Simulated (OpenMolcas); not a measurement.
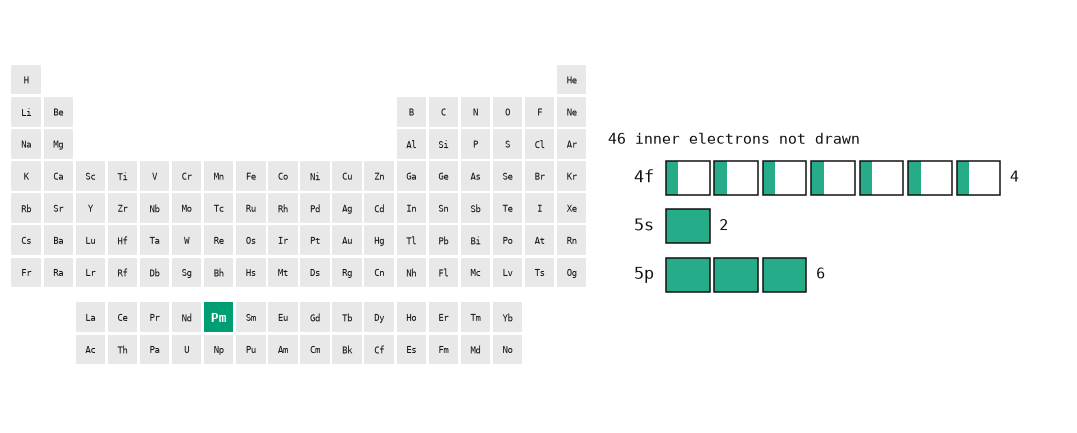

Left, the place of promethium in the periodic table; right, the outer shells of the leading configuration of the lowest level: a box for each of the 2l + 1 orbitals, shaded by the share of the shell that is filled, with the electron count at the right.

# Pm³⁺: multiconfigurational calculation (part 1 of 2)

- system: Pm³⁺, among 12 point charges of −1 e at 2.79 Å, cuboctahedron (Oh), whose field is part of the energies.
- method: state-averaged CASSCF, active space 4 electrons in the shell 4f, basis ANO-RCC-VTZP, DKH2 scalar Hamiltonian, spin-orbit coupling by RASSI with atomic mean-field integrals (OpenMolcas)

## Summary

```tsv
quantity	value
outcome	converged
energy of the lowest spin-free term	−10017.72916 hartree
energy of the lowest spin-orbit level	−10017.74879 hartree
largest spread among components of a term	0.4 cm⁻¹
hardware	1 thread of Arm Neoverse V1, 24 GiB of memory available, shared host
wall time	2.1 min
```

## Notes

Without dynamic correlation the splittings between terms come out too large, often by 20 to 50 %. Caveats: high states of lower spin left out of the spin-orbit mixing; point charges have no covalency; spin-free states above about 39,000 cm⁻¹ are left out of the spin-orbit step.

## Input file
```
&GATEWAY
Coord
1

Pm 0.0 0.0 0.0
Basis=ANO-RCC-VTZP
Group=XYZ
NoMove
AngMom=0.0 0.0 0.0
AMFI
XField
6 Angstrom 0
1.972828 1.972828 0.000000 -1.000000
1.972828 -1.972828 0.000000 -1.000000
0.000000 1.972828 1.972828 -1.000000
0.000000 1.972828 -1.972828 -1.000000
1.972828 0.000000 1.972828 -1.000000
1.972828 0.000000 -1.972828 -1.000000
&SEWARD
&RASSCF
FileOrb=start.orb
Symmetry=1
Spin=5
nActEl=4 0 0
Inactive=15 12
Ras2=0 7
CIRoot=35 35 1
SDav=35
CIMx=300
Iter=120 100
PrWF=0.3
OrbListing=Nothing
MaxOrb=0
LevShft=1.5
>>> COPY $Project.JobIph JOB001
&RASSCF
FileOrb=start.orb
Symmetry=1
Spin=3
nActEl=4 0 0
Inactive=15 12
Ras2=0 7
CIRoot=162 162 1
SDav=210
CIMx=300
Iter=120 100
PrWF=0.3
OrbListing=Nothing
MaxOrb=0
CIOnly
>>> COPY $Project.JobIph JOB002
&RASSCF
FileOrb=start.orb
Symmetry=1
Spin=1
nActEl=4 0 0
Inactive=15 12
Ras2=0 7
CIRoot=162 162 1
SDav=196
CIMx=300
Iter=120 100
PrWF=0.3
OrbListing=Nothing
MaxOrb=0
CIOnly
>>> COPY $Project.JobIph JOB003
&RASSI
NrOfJobIphs=3 33 106 31
1 2 3 4 5 6 7 8 9 10 11 12 13 14 15 16 17 18 19 20 21 22 23 24 25 26 27
28 29 30 31 32 33
1 2 3 4 5 6 7 8 9 10 11 12 13 14 15 16 17 18 19 20 21 22 23 24 25 26 27
28 29 30 31 32 33 34 35 36 37 38 39 40 41 42 43 44 45 46 47 48 49 50 51
52 53 54 55 56 57 58 59 60 61 62 63 64 65 66 67 68 69 70 71 72 73 74 75
76 77 78 79 80 81 82 83 84 85 86 87 88 89 90 91 92 93 94 95 96 97 98 99
100 101 102 103 104 105 106
1 2 3 4 5 6 7 8 9 10 11 12 13 14 15 16 17 18 19 20 21 22 23 24 25 26 27
28 29 30 31
IphNames
JOB001
JOB002
JOB003
EJob
SpinOrbit
DIPRint=1.0
SOCoupling=1000.0
Subsets=2
Property=9
'ANGMOM' 1 'ANGMOM' 2 'ANGMOM' 3 'MLTPL  1' 1 'MLTPL  1' 2 'MLTPL  1' 3
'AMFI' 1 'AMFI' 2 'AMFI' 3
SOProperty=3
'ANGMOM' 1 'ANGMOM' 2 'ANGMOM' 3
```

The file start.orb holds starting orbitals from an earlier step. A driver script formed the levels outside the program, from RASSI's spin-orbit matrix and the active-space energies, averaged over the components of each term or state.

Launched with:
```bash
OMP_NUM_THREADS=1 MOLCAS_MEM=2252 MOLCAS_PROJECT=a pymolcas a.inp > a.log  # once for each step of the input, in one work folder
```

## Log (extracts)
```
--- SEWARD ---
Basis set label: PM.ANO-RCC...8S7P5D3F2G1H.

      Electronic valence basis set:
      ------------------
      Associated Effective Charge  61.000000 au
      Associated Actual Charge     61.000000 au
      Nuclear Model: Point charge

      Shell  nPrim  nBasis  Cartesian Spherical Contaminant
         s      25       8        X
         p      22       7        X
         d      15       5                 X
         f      11       3                 X
         g       4       2                 X
         h       2       1                 X
                  Relativistic Douglas-Kroll-Hess integrals:
                    - DKH order of Hamiltonian: 2
                    - DKH order of Properties : 0
                  Atomic mean-field integrals
--- RASSCF ---
Wave function specifications:
      -----------------------------

      Number of closed shell electrons          54
      Number of electrons in active shells       4
      Max number of holes in RAS1 space          0
      Max nr of electrons in RAS3 space          0
      Number of inactive orbitals               27
      Number of active orbitals                  7
      Number of secondary orbitals              70
      Spin quantum number                      2.0
      State symmetry                             1
Orbital specifications:
      -----------------------

      Symmetry species                           1   2
                                                ag  au
      Frozen orbitals                            0   0
      Inactive orbitals                         15  12
      Active orbitals                            0   7
      RAS1 orbitals                              0   0
      RAS2 orbitals                              0   7
      RAS3 orbitals                              0   0
      Secondary orbitals                        36  34
      Deleted orbitals                           0   0
      Number of basis functions                 51  53
      Number of CSFs                            35
      Number of root(s) required                35
      Iter CI   SX   CI       RASSCF       Energy    max ROT     max BLB   max BLB  Level Ln srch  Step   QN
          iter iter root      energy       change     param      element    value   shift minimum  type update
 Nr of preliminary CI iterations:   1
      Total energies have been shifted. Add               -10000.00 au
        1   1   10    0   -17.51232269    0.00E+00  -6.54E-02   11  24 2 -2.85E-01*  1.06   0.00    SX    NO
        2   1    9    0   -17.64579588   -1.33E-01* -1.09E-02   12  21 1 -8.16E-02*  1.38   0.00    SX    NO
        3   1    9    0   -17.65762037   -1.18E-02*  5.87E-03   12  22 2  3.37E-02*  1.33   0.00    SX    NO
        4   1    8    0   -17.65931753   -1.70E-03*  2.72E-03   11  21 2  1.58E-02*  1.35   0.00    SX    NO
        5   1    7    0   -17.65972137   -4.04E-04*  2.52E-03   11  21 2  8.92E-03*  1.35   1.94    LS   YES
        6   1    7    0   -17.65984508   -1.24E-04*  9.05E-04   10  19 1  5.06E-03*  1.35   1.01    QN   YES
        7   1    7    0   -17.65988906   -4.40E-05*  1.71E-04   15  16 1 -1.26E-03*  1.35   0.97    QN   YES
        8   1    6    0   -17.65989066   -1.60E-06*  1.23E-04   15  16 1 -5.51E-04*  1.35   1.72    LS   YES
        9   1    6    0   -17.65989100   -3.40E-07* -5.94E-05   11  24 2 -3.10E-04*  1.35   1.00    QN   YES
       10   1    5    0   -17.65989111   -1.14E-07* -5.23E-05   10  23 2 -1.44E-04*  1.35   1.88    LS   YES
       11   1    5    0   -17.65989114   -3.20E-08*  2.32E-05   14  23 1 -9.66E-05   1.35   1.00    QN   YES
       12   1    5    0   -17.65989116   -1.75E-08* -1.05E-05   15  16 1  4.30E-05   1.35   1.38    QN   YES
       13   1    4    0   -17.65989116   -2.06E-09  -2.64E-06   15  16 1  1.49E-05   1.35   1.10    QN   YES
      Convergence after 13 iterations
       14   1    4    0   -17.65989116   -1.31E-10  -2.64E-06   15  16 1  4.33E-06   1.35   1.10    QN   YES
      Natural orbitals and occupation numbers for root  1
      sym 2:   0.164014   0.835986   1.000000   0.835986   0.835986   0.164014   0.164014
      Natural orbitals and occupation numbers for root  2
      sym 2:   0.964429   0.797449   0.519236   0.491474   0.603832   0.408780   0.214800
      Natural orbitals and occupation numbers for root  3
      sym 2:   0.216535   0.414508   0.965064   0.512163   0.794916   0.496754   0.600060
::    RASSCF root number  1 Total energy: -10017.72915526
::    RASSCF root number  2 Total energy: -10017.72904189
::    RASSCF root number  3 Total energy: -10017.72904189
::    RASSCF root number  4 Total energy: -10017.72904189
::    RASSCF root number  5 Total energy: -10017.72893940
::    RASSCF root number  6 Total energy: -10017.72893940
::    RASSCF root number  7 Total energy: -10017.72880469
::    RASSCF root number  8 Total energy: -10017.72880469
::    RASSCF root number  9 Total energy: -10017.72880469
::    RASSCF root number 10 Total energy: -10017.72878626
::    RASSCF root number 11 Total energy: -10017.72872297
::    RASSCF root number 12 Total energy: -10017.72872297
::    RASSCF root number 13 Total energy: -10017.72872297
::    RASSCF root number 14 Total energy: -10017.66001886
::    RASSCF root number 15 Total energy: -10017.66001886
::    RASSCF root number 16 Total energy: -10017.66001886
::    RASSCF root number 17 Total energy: -10017.65989321
::    RASSCF root number 18 Total energy: -10017.65981264
::    RASSCF root number 19 Total energy: -10017.65981264
::    RASSCF root number 20 Total energy: -10017.65981264
::    RASSCF root number 21 Total energy: -10017.65974338
::    RASSCF root number 22 Total energy: -10017.62064945
::    RASSCF root number 23 Total energy: -10017.62064945
::    RASSCF root number 24 Total energy: -10017.62064945
::    RASSCF root number 25 Total energy: -10017.62052061
::    RASSCF root number 26 Total energy: -10017.62052061
::    RASSCF root number 27 Total energy: -10017.62035649
::    RASSCF root number 28 Total energy: -10017.62035649
::    RASSCF root number 29 Total energy: -10017.62035649
::    RASSCF root number 30 Total energy: -10017.62012313
--- RASSCF ---
Wave function specifications:
      -----------------------------

      Number of closed shell electrons          54
      Number of electrons in active shells       4
      Max number of holes in RAS1 space          0
      Max nr of electrons in RAS3 space          0
      Number of inactive orbitals               27
      Number of active orbitals                  7
      Number of secondary orbitals              70
      Spin quantum number                      1.0
      State symmetry                             1
Orbital specifications:
      -----------------------

      Symmetry species                           1   2
                                                ag  au
      Frozen orbitals                            0   0
      Inactive orbitals                         15  12
      Active orbitals                            0   7
      RAS1 orbitals                              0   0
      RAS2 orbitals                              0   7
      RAS3 orbitals                              0   0
      Secondary orbitals                        36  34
      Deleted orbitals                           0   0
      Number of basis functions                 51  53
      Number of CSFs                           210
      Number of root(s) required               162
      Iter CI   SX   CI       RASSCF       Energy    max ROT     max BLB   max BLB  Level Ln srch  Step   QN
          iter iter root      energy       change     param      element    value   shift minimum  type update
 Nr of preliminary CI iterations:   1
        1   1    0    0-10017.56599073    0.00E+00   0.00E+00   16  32 2 -6.64E-03*  0.00   0.00    SX    NO
      Natural orbitals and occupation numbers for root  1
      sym 2:   0.557876   0.573728   0.572957   0.593981   0.574636   0.569119   0.557703
      Natural orbitals and occupation numbers for root  2
      sym 2:   0.594209   0.575796   0.556987   0.572483   0.574899   0.557868   0.567757
      Natural orbitals and occupation numbers for root  3
      sym 2:   0.574877   0.557124   0.594165   0.572696   0.575340   0.557876   0.567922
::    RASSCF root number  1 Total energy: -10017.64659363
::    RASSCF root number  2 Total energy: -10017.64659363
::    RASSCF root number  3 Total energy: -10017.64659363
::    RASSCF root number  4 Total energy: -10017.64658217
::    RASSCF root number  5 Total energy: -10017.64658217
::    RASSCF root number  6 Total energy: -10017.64657867
::    RASSCF root number  7 Total energy: -10017.64657867
::    RASSCF root number  8 Total energy: -10017.64657867
::    RASSCF root number  9 Total energy: -10017.64657405
::    RASSCF root number 10 Total energy: -10017.64653859
::    RASSCF root number 11 Total energy: -10017.64653859
::    RASSCF root number 12 Total energy: -10017.64653859
::    RASSCF root number 13 Total energy: -10017.64653668
::    RASSCF root number 14 Total energy: -10017.64653668
::    RASSCF root number 15 Total energy: -10017.64653668
::    RASSCF root number 16 Total energy: -10017.62375358
::    RASSCF root number 17 Total energy: -10017.62375358
::    RASSCF root number 18 Total energy: -10017.62375358
::    RASSCF root number 19 Total energy: -10017.62373659
::    RASSCF root number 20 Total energy: -10017.62373659
::    RASSCF root number 21 Total energy: -10017.62373659
::    RASSCF root number 22 Total energy: -10017.62349128
::    RASSCF root number 23 Total energy: -10017.62349128
::    RASSCF root number 24 Total energy: -10017.62346459
::    RASSCF root number 25 Total energy: -10017.62346459
::    RASSCF root number 26 Total energy: -10017.62346459
::    RASSCF root number 27 Total energy: -10017.61503909
::    RASSCF root number 28 Total energy: -10017.61503909
::    RASSCF root number 29 Total energy: -10017.61500435
::    RASSCF root number 30 Total energy: -10017.61500435
--- RASSCF ---
Wave function specifications:
      -----------------------------

      Number of closed shell electrons          54
      Number of electrons in active shells       4
      Max number of holes in RAS1 space          0
      Max nr of electrons in RAS3 space          0
      Number of inactive orbitals               27
      Number of active orbitals                  7
      Number of secondary orbitals              70
      Spin quantum number                      0.0
      State symmetry                             1
Orbital specifications:
      -----------------------

      Symmetry species                           1   2
                                                ag  au
      Frozen orbitals                            0   0
      Inactive orbitals                         15  12
      Active orbitals                            0   7
      RAS1 orbitals                              0   0
      RAS2 orbitals                              0   7
      RAS3 orbitals                              0   0
      Secondary orbitals                        36  34
      Deleted orbitals                           0   0
      Number of basis functions                 51  53
      Number of CSFs                           196
      Number of root(s) required               162
      Iter CI   SX   CI       RASSCF       Energy    max ROT     max BLB   max BLB  Level Ln srch  Step   QN
          iter iter root      energy       change     param      element    value   shift minimum  type update
 Nr of preliminary CI iterations:   1
        1   1    0    0-10017.49638043    0.00E+00   0.00E+00   16  32 2 -1.13E-02*  0.00   0.00    SX    NO
      Natural orbitals and occupation numbers for root  1
      sym 2:   0.346675   0.885267   0.729451   0.725649   0.681723   0.245185   0.386049
      Natural orbitals and occupation numbers for root  2
      sym 2:   0.233123   0.355052   0.684341   0.728237   0.885267   0.392195   0.721785
      Natural orbitals and occupation numbers for root  3
      sym 2:   0.261506   0.370026   0.729883   0.885267   0.731526   0.343201   0.678591
::    RASSCF root number  1 Total energy: -10017.59638619
::    RASSCF root number  2 Total energy: -10017.59638619
::    RASSCF root number  3 Total energy: -10017.59638619
::    RASSCF root number  4 Total energy: -10017.59631320
::    RASSCF root number  5 Total energy: -10017.59631320
::    RASSCF root number  6 Total energy: -10017.59629392
::    RASSCF root number  7 Total energy: -10017.59629392
::    RASSCF root number  8 Total energy: -10017.59629392
::    RASSCF root number  9 Total energy: -10017.59627489
::    RASSCF root number 10 Total energy: -10017.59619928
::    RASSCF root number 11 Total energy: -10017.59619928
::    RASSCF root number 12 Total energy: -10017.59619928
::    RASSCF root number 13 Total energy: -10017.59611198
::    RASSCF root number 14 Total energy: -10017.59611198
::    RASSCF root number 15 Total energy: -10017.59611198
::    RASSCF root number 16 Total energy: -10017.59611062
::    RASSCF root number 17 Total energy: -10017.59611062
::    RASSCF root number 18 Total energy: -10017.58126629
::    RASSCF root number 19 Total energy: -10017.58126629
::    RASSCF root number 20 Total energy: -10017.58126629
::    RASSCF root number 21 Total energy: -10017.58120241
::    RASSCF root number 22 Total energy: -10017.58120241
::    RASSCF root number 23 Total energy: -10017.57006009
::    RASSCF root number 24 Total energy: -10017.56983383
::    RASSCF root number 25 Total energy: -10017.56983383
::    RASSCF root number 26 Total energy: -10017.56983383
::    RASSCF root number 27 Total energy: -10017.56967134
::    RASSCF root number 28 Total energy: -10017.56967134
::    RASSCF root number 29 Total energy: -10017.56941791
::    RASSCF root number 30 Total energy: -10017.56941791
```

(Continued in part 2.)
